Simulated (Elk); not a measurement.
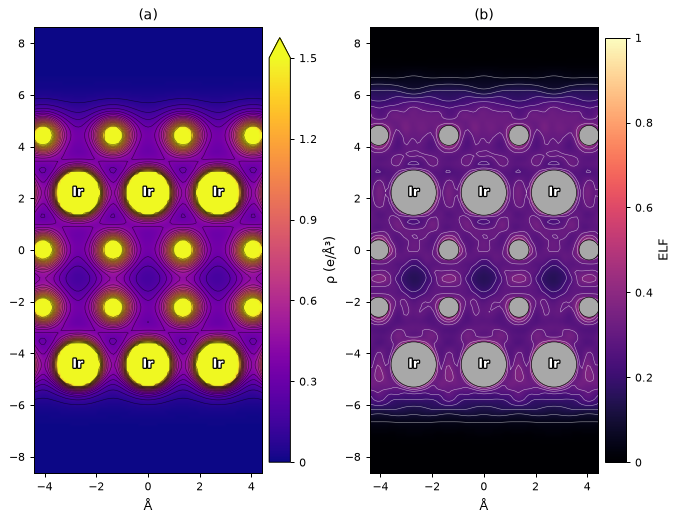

The picture shows: Ir (slab). (a) electron density; (b) ELF on the (100) plane of the calculation cell, a cut from vacuum to vacuum. Grey discs cover the atomic cores in the ELF map.

Method: Kohn-Sham DFT of a periodic cell, PBE, APW+lo in Elk.

The calculation treats all electrons.

```
CELL_PARAMETERS angstrom
2.71487 0.00000 0.00000
-1.35743 2.35114 0.00000
0.00000 0.00000 23.86671
ATOMIC_POSITIONS crystal
Ir 0.66667 0.33333 0.31425
Ir 0.33333 0.66667 0.40712
Ir 0.00000 0.00000 0.50000
Ir 0.66667 0.33333 0.59288
Ir 0.33333 0.66667 0.68575
```

### Interpret the plot.

- Atoms in the plane: Ir.
- Atoms just off the plane (Ir, 0.8 Å away) can leave unmarked features too.
- Ir–Ir (2.71 Å): ρ is about 0.44 e/Å³ halfway; the ELF is about 0.35 at the midpoint: no localised pair shows between them.
- The density dies away to nearly zero in the vacuum.

The PBE single point behind this (5 atoms in its input) took 63 s on 8 threads of Arm Neoverse V2. Command: `OMP_NUM_THREADS=8 elk`. The host was shared, so the time is rough.
